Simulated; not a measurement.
# CH₃F₂NS: a spread of methods and bases, part 2 of 2

Gaussian basis; the settings change from run to run. The steps go on from the part before.

## Step 7: SPW92/ANO-RCC-VTZP

Set apart from the defaults: atoms shaken by 0.03 Å, a grid of angular degree 23, a point charge of 2.00 e beside it, the search for lower states set to off.

The input, in.yaml:

```yaml
crystal:
  periodic: [false, false, false]
  atoms:
    - {symbol: N, position_ang: [0.887074, 0.545680, -0.788365]}
    - {symbol: C, position_ang: [-0.314142, 0.006794, -0.221158]}
    - {symbol: F, position_ang: [-1.255751, 0.947291, -0.035997]}
    - {symbol: F, position_ang: [-0.762453, -0.886428, -1.047759]}
    - {symbol: S, position_ang: [0.004425, -0.813393, 1.421500]}
    - {symbol: H, position_ang: [1.234808, 1.302150, -0.194456]}
    - {symbol: H, position_ang: [1.557114, -0.042861, -0.873462]}
    - {symbol: H, position_ang: [-1.280450, -1.216307, 1.552487]}
basis:
  gaussian: {orbitals: ANO-RCC-VTZP, final_grid: {core_spheres: 8, valence_spheres: 7, degree: 23}, point_charges: [{charge: 2.00, position_ang: [4.163, 0.020, 0.589]}]}
hamiltonian: {xc: {name: SPW92}}
scf: {lower_state_search: off}
```

Run with:

```sh
$ dft run in.yaml --threads 2 --pin off --events-out ev --progress --plain --max-ram 4352MiB
```

Log:

```text
Functional definition: SPW92
  name "SPW92"
  cite "Dirac, Proc. Camb. Phil. Soc. 26, 376 (1930) doi:10.1017/S0305004100016108"
  cite "Slater, Phys. Rev. 81, 385 (1951) doi:10.1103/PhysRev.81.385"
  cite "Perdew & Wang, Phys. Rev. B 45, 13244 (1992) doi:10.1103/PhysRevB.45.13244"
  exchange = slater_x
  correlation = pw_c
these checks for a lower state are left out or cut short: stability, starts, cluster_reference, orbital_swaps, neighbouring_geometries, increment
1387 factors; their error is unknown
mean field evaluation 1: about -18781.8457 eV, gradient 7.0e1 eV
mean field evaluation 2: about -18735.6389 eV, gradient 1.3e2 eV
mean field evaluation 4: about -18790.0300 eV, gradient 1.8e1 eV
mean field evaluation 8: about -18790.6867 eV, gradient 3.5e-1 eV
mean field evaluation 16: about -18790.6298 eV, gradient 8.1e-5 eV
mean field -18790.62978810 eV, -690.5429079662 hartree, gradient 6.0e-6 eV, S^2 0.000000; 0 other end points of the search recorded, 0 dependent functions left out
reference -18790.62985341 eV, -690.5429103665 hartree; 25, 25 occupied and 171, 171 virtual orbitals, 1387 factors
Total energy: -18790.62985341 eV, -690.5429103665 hartree
Relativity: scalar
Checks for a lower state left out: stability, starts, cluster_reference, orbital_swaps, neighbouring_geometries, increment
```

It took 2.2 s on 2 threads of Arm Neoverse V2, shared host; peak memory 0.29 GiB.

## Step 8: wB97X/cc-pVTZ-DK

The input, in.yaml:

```yaml
crystal:
  periodic: [false, false, false]
  atoms:
    - {symbol: N, position_ang: [0.861878, 0.597094, -0.737492]}
    - {symbol: C, position_ang: [-0.291622, 0.012672, -0.186803]}
    - {symbol: F, position_ang: [-1.240004, 0.964363, -0.055122]}
    - {symbol: F, position_ang: [-0.769593, -0.904899, -1.054030]}
    - {symbol: S, position_ang: [0.000309, -0.780278, 1.434797]}
    - {symbol: H, position_ang: [1.219079, 1.338781, -0.151352]}
    - {symbol: H, position_ang: [1.578264, -0.092526, -0.917676]}
    - {symbol: H, position_ang: [-1.266211, -1.192507, 1.611977]}
basis:
  gaussian: {orbitals: cc-pVTZ-DK}
hamiltonian: {xc: {name: wB97X}}
```

The command is unchanged.

Log:

```text
Functional definition: wB97X
  name "wB97X"
  cite "Chai & Head-Gordon, J. Chem. Phys. 128, 084106 (2008) doi:10.1063/1.2834918"
  cite "Becke, J. Chem. Phys. 107, 8554 (1997) doi:10.1063/1.475007"
  parameter omega = 0.3/bohr
  parameter cx = 0.157706
  parameter cx1 = 0.726479
  parameter cx2 = 1.04760
  parameter cx3 = -5.70635
  parameter cx4 = 13.2794
  parameter css1 = -4.33879
  parameter css2 = 18.2308
  parameter css3 = -31.7430
  parameter css4 = 17.2901
  parameter cos1 = 2.37031
  parameter cos2 = -11.3995
  parameter cos3 = 6.58405
  parameter cos4 = -3.78132
  # The coefficients of nought are those of the uniform gas.
  exchange = spin_sum(e_x_unif_sr(omega)*poly(b97_u_x, 1 - cx, cx1, cx2, cx3, cx4)) + cx*exact_x_sr(omega)
      + exact_x_lr(omega)
  correlation = spin_sum(e_c_pw_same_spin*poly(b97_u_same, 1, css1, css2, css3, css4))
      + integral(e_c_pw_opposite_spin*poly(b97_u_opposite, 1, cos1, cos2, cos3, cos4))
1101 factors; their error is unknown
227 factors; integrals over basis functions are off by at most 1.1e-5 eV
mean field evaluation 1: about -18877.8649 eV, gradient 5.3e1 eV
mean field evaluation 2: about -18878.5679 eV, gradient 5.2e1 eV
mean field evaluation 4: about -18882.4116 eV, gradient 2.1e0 eV
mean field evaluation 8: about -18882.4251 eV, gradient 3.3e-2 eV
mean field evaluation 16: about -18882.4100 eV, gradient 8.9e-5 eV
mean field -18882.40999228 eV, -693.9157682590 hartree, gradient 2.4e-5 eV, S^2 0.000000; 0 other end points of the search recorded, 0 dependent functions left out
reference -18882.40996866 eV, -693.9157673912 hartree; 25, 25 occupied and 171, 171 virtual orbitals, 1101 factors
Total energy: -18882.40996866 eV, -693.9157673912 hartree
Relativity: scalar
```

Wall time 8.5 s (2 threads of Arm Neoverse V2, shared host); peak memory 0.41 GiB.

## Step 9: PBE0/cc-pVTZ-DK

Options: atoms shaken by 0.08 Å.

The input, in.yaml:

```yaml
crystal:
  periodic: [false, false, false]
  atoms:
    - {symbol: N, position_ang: [0.868856, 0.635612, -0.672840]}
    - {symbol: C, position_ang: [-0.319817, 0.146671, -0.163696]}
    - {symbol: F, position_ang: [-1.296333, 0.829193, -0.185521]}
    - {symbol: F, position_ang: [-0.746372, -0.897659, -0.895930]}
    - {symbol: S, position_ang: [-0.174209, -0.795138, 1.368480]}
    - {symbol: H, position_ang: [1.092087, 1.368612, -0.083301]}
    - {symbol: H, position_ang: [1.519270, -0.074172, -0.981346]}
    - {symbol: H, position_ang: [-1.304541, -1.279205, 1.495261]}
basis:
  gaussian: {orbitals: cc-pVTZ-DK}
hamiltonian: {xc: {name: PBE0}}
```

Launched as before.

Log:

```text
Functional definition: PBE0
  name "PBE0"
  cite "Adamo & Barone, J. Chem. Phys. 110, 6158 (1999) doi:10.1063/1.478522"
  cite "Perdew, Burke & Ernzerhof, Phys. Rev. Lett. 77, 3865 (1996) doi:10.1103/PhysRevLett.77.3865"
  parent pbe
  parameter a = 0.25
  parameter kappa = 0.804
  parameter beta = 0.06672455060314922
  exchange = (1 - a)*pbe_x(kappa = kappa, mu = beta*pi^2/3) + a*exact_x
  correlation = pbe_c(beta = beta)
1110 factors; their error is unknown
mean field evaluation 1: about -18865.9483 eV, gradient 5.5e1 eV
mean field evaluation 2: about -18863.7807 eV, gradient 6.3e1 eV
mean field evaluation 4: about -18870.6755 eV, gradient 1.8e0 eV
mean field evaluation 8: about -18870.6797 eV, gradient 3.5e-2 eV
mean field evaluation 16: about -18870.6868 eV, gradient 5.8e-5 eV
mean field -18870.68678078 eV, -693.4849481828 hartree, gradient 5.8e-5 eV, S^2 0.000000; 0 other end points of the search recorded, 0 dependent functions left out
reference -18870.68680148 eV, -693.4849489434 hartree; 25, 25 occupied and 171, 171 virtual orbitals, 1110 factors
Total energy: -18870.68680148 eV, -693.4849489434 hartree
Relativity: scalar
```

Wall time 3.1 s (2 threads of Arm Neoverse V2, shared host); peak memory 0.33 GiB.

## Step 10: wB97M-V/ANO-RCC-VTZP

The input, in.yaml:

```yaml
crystal:
  periodic: [false, false, false]
  atoms:
    - {symbol: N, position_ang: [0.861878, 0.597094, -0.737492]}
    - {symbol: C, position_ang: [-0.291622, 0.012672, -0.186803]}
    - {symbol: F, position_ang: [-1.240004, 0.964363, -0.055122]}
    - {symbol: F, position_ang: [-0.769593, -0.904899, -1.054030]}
    - {symbol: S, position_ang: [0.000309, -0.780278, 1.434797]}
    - {symbol: H, position_ang: [1.219079, 1.338781, -0.151352]}
    - {symbol: H, position_ang: [1.578264, -0.092526, -0.917676]}
    - {symbol: H, position_ang: [-1.266211, -1.192507, 1.611977]}
basis:
  gaussian: {orbitals: ANO-RCC-VTZP}
hamiltonian: {xc: {name: wB97M-V}}
output: {forces: true}
```

Same command.

Log:

```text
Functional definition: wB97M-V
  name "wB97M-V"
  cite "Mardirossian & Head-Gordon, J. Chem. Phys. 144, 214110 (2016) doi:10.1063/1.4952647"
  cite "Becke, J. Chem. Phys. 107, 8554 (1997) doi:10.1063/1.475007"
  cite "Vydrov & Van Voorhis, J. Chem. Phys. 133, 244103 (2010) doi:10.1063/1.3521275"
  # Of w^i u^j: cxij and so on, Table III.
  parameter omega = 0.3/bohr
  parameter cx = 0.15
  parameter cx01 = 1.007
  parameter cx10 = 0.259
  parameter css00 = 0.443
  parameter css04 = -1.437
  parameter css10 = -4.535
  parameter css20 = -3.390
  parameter css43 = 4.278
  parameter cos00 = 1.000
  parameter cos10 = 1.358
  parameter cos20 = 2.924
  parameter cos21 = -8.812
  parameter cos60 = -1.390
  parameter cos61 = 9.142
  parameter b = 6.0
  parameter c = 0.01
  gx(w, u) = 1 - cx + cx01*u + cx10*w
  gss(w, u) = css00 + css04*u^4 + css10*w + css20*w^2 + css43*w^4*u^3
  gos(w, u) = cos00 + cos10*w + (cos20 + cos21*u)*w^2 + (cos60 + cos61*u)*w^6
  exchange = spin_sum(e_x_unif_sr(omega)*gx(b97_w, b97_u_x)) + cx*exact_x_sr(omega) + exact_x_lr(omega)
  correlation = spin_sum(e_c_pw_mod_same_spin*gss(b97_w, b97_u_same))
      + integral(e_c_pw_mod_opposite_spin*gos(b97_w_opposite, b97_u_opposite)) + vv10(b, c)
1397 factors; their error is unknown
315 factors; integrals over basis functions are off by at most 1.8e-5 eV
mean field evaluation 1: about -18877.3266 eV, gradient 5.2e1 eV
mean field evaluation 2: about -18877.9310 eV, gradient 5.2e1 eV
mean field evaluation 4: about -18881.9527 eV, gradient 1.9e0 eV
mean field evaluation 8: about -18881.9600 eV, gradient 2.6e-2 eV
mean field evaluation 16: about -18882.0009 eV, gradient 5.3e-5 eV
mean field -18882.00093223 eV, -693.9007355795 hartree, gradient 5.3e-5 eV, S^2 0.000000; 0 other end points of the search recorded, 0 dependent functions left out
the calculation of the forces begins
reference -18882.00100586 eV, -693.9007382854 hartree; 25, 25 occupied and 171, 171 virtual orbitals, 1397 factors
Total energy: -18882.00100586 eV, -693.9007382854 hartree
Relativity: scalar
Atom 0 at     0.861878     0.597094    -0.737492 Å, force     0.193611     0.104818    -0.105199 eV/Å
Atom 1 at    -0.291622     0.012672    -0.186803 Å, force     0.079742    -0.101157     0.226906 eV/Å
Atom 2 at    -1.240004     0.964363    -0.055122 Å, force    -0.170181     0.161335     0.021797 eV/Å
Atom 3 at    -0.769593    -0.904899    -1.054030 Å, force    -0.089840    -0.158659    -0.149029 eV/Å
Atom 4 at     0.000309    -0.780278     1.434797 Å, force    -0.051750    -0.032210     0.035959 eV/Å
Atom 5 at     1.219079     1.338781    -0.151352 Å, force    -0.001768    -0.026723    -0.013615 eV/Å
Atom 6 at     1.578264    -0.092526    -0.917676 Å, force    -0.014070     0.023100     0.013094 eV/Å
Atom 7 at    -1.266211    -1.192507     1.611977 Å, force     0.054256     0.029497    -0.029914 eV/Å
Dipole moment:     0.350472    -0.016728     0.195946 e Å
```

It took 26 s on 2 threads of Arm Neoverse V2, shared host; peak memory 0.79 GiB.

Largest force 0.261 eV/Å, dipole 1.93 D.

## Step 11: The runs in one table

```
               level  charge  multiplicity               geometry  functions  energy (eV)   time
     wB97/def2-TZVPD       0             1                relaxed        227   -18847.647  9.5 s
rPW86-PBE/def2-TZVPP       0             1                 scaled        208   -18866.158  4.8 s
      PBE/def2-TZVPP       0             1                relaxed        208   -18836.328  2.9 s
revPBE0/x2c-TZVPPall       0             1  relaxed, point charge        208   -18879.197  2.3 s
   CAM-B3LYP/pcseg-2       0             1  relaxed, point charge        196   -18846.836  4.9 s
  SPW92/ANO-RCC-VTZP       0             1   shaken, point charge        196   -18790.630  2.2 s
    wB97X/cc-pVTZ-DK       0             1                relaxed        196   -18882.410  8.5 s
     PBE0/cc-pVTZ-DK       0             1                 shaken        196   -18870.687  3.1 s
wB97M-V/ANO-RCC-VTZP       0             1                relaxed        196   -18882.001   26 s
```

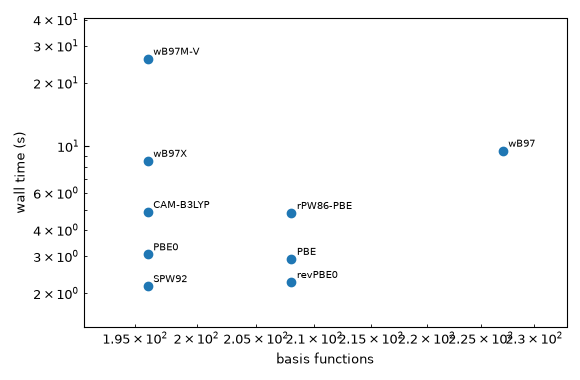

Wall time against the number of basis functions (shared host).

## Step 12: Outcome

What follows sums up all 2 parts.

| quantity | value |
| --- | --- |
| runs | 9 |
| quickest | SPW92/ANO-RCC-VTZP, 2.2 s |
| slowest | wB97M-V/ANO-RCC-VTZP, 26 s |
| spread of total energies, same state and geometry | 46.1 eV |
| dipole, same state and geometry | 1.73 to 1.93 D |

In words: wB97M-V/ANO-RCC-VTZP took 12 times as long as SPW92/ANO-RCC-VTZP. The jobs differ in tasks and options as well as level. Total energies at one charge and spin differ by 46 eV between levels, so only differences within one level mean anything. Some of these runs are scalar-relativistic and others not, which shifts the totals of all-electron atoms past neon by eV; core potentials, where a basis has them, take the core out of the total altogether. At the PBE0-D4/def2-TZVP geometry and in the same state, runs without warnings or point charges leave forces up to 0.91 eV/Å (PBE/def2-TZVPP).
